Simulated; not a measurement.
System: Lu₂NF₃, space group P-3m1 (No. 164), 6 atoms in the cell.

```yaml
crystal:
  lattice:
    - [3.63769, 0.00000, 0.00000]
    - [-1.81884, 3.15033, 0.00000]
    - [0.00000, 0.00000, 6.45200]
  atoms:
    - { symbol: Lu, position: [0.33333, 0.66667, 0.21340] }
    - { symbol: Lu, position: [0.66667, 0.33333, 0.78660] }
    - { symbol: N, position: [0.00000, 0.00000, 0.00000] }
    - { symbol: F, position: [0.33333, 0.66667, 0.69281] }
    - { symbol: F, position: [0.66667, 0.33333, 0.30719] }
    - { symbol: F, position: [0.00000, 0.00000, 0.50000] }
```

DFT PBE, scalar-relativistic, plane waves, PAW, no spin polarisation, 6×6×4 k mesh, 420 eV cutoff.

Predict the main features of the band structure. The path is Γ–M–K–Γ–A–L–H–A|L–M|H–K.

A wide-gap semiconductor or insulator. The gap along this path is 3.14 eV and direct: both edges lie at Γ. Two bands meet at the valence-band top at Γ: it is doubly degenerate (spin aside). The top valence band spans 0.8 eV and the lowest conduction band 2.1 eV. The direct gaps are 4.88 eV at K, 3.96 eV at A and 3.14 eV at Γ.

The structure is an invented one, so it need not be a known or stable phase. Spin-orbit coupling is left out, which matters for Lu.

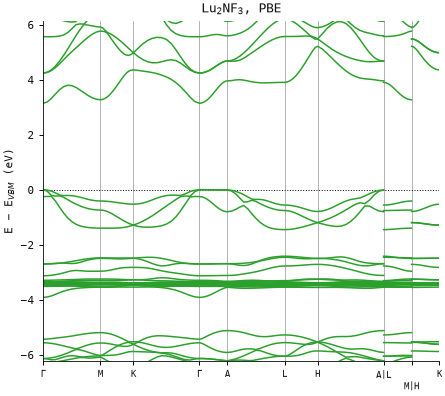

Band structure. Energies are counted from the top of the valence band.

Cost: the PBE single point behind this (6 atoms in its input) took 59 s (wall time) on one thread of Arm Neoverse V2, with a peak memory of 0.5 GiB. The command was `dft run input.yaml --threads 1 --pin off --max-ram 2560MiB --backend cpu --events-out ev --progress --plain --runs-dir out`. The host was shared, so the time is rough. The program was a development build.
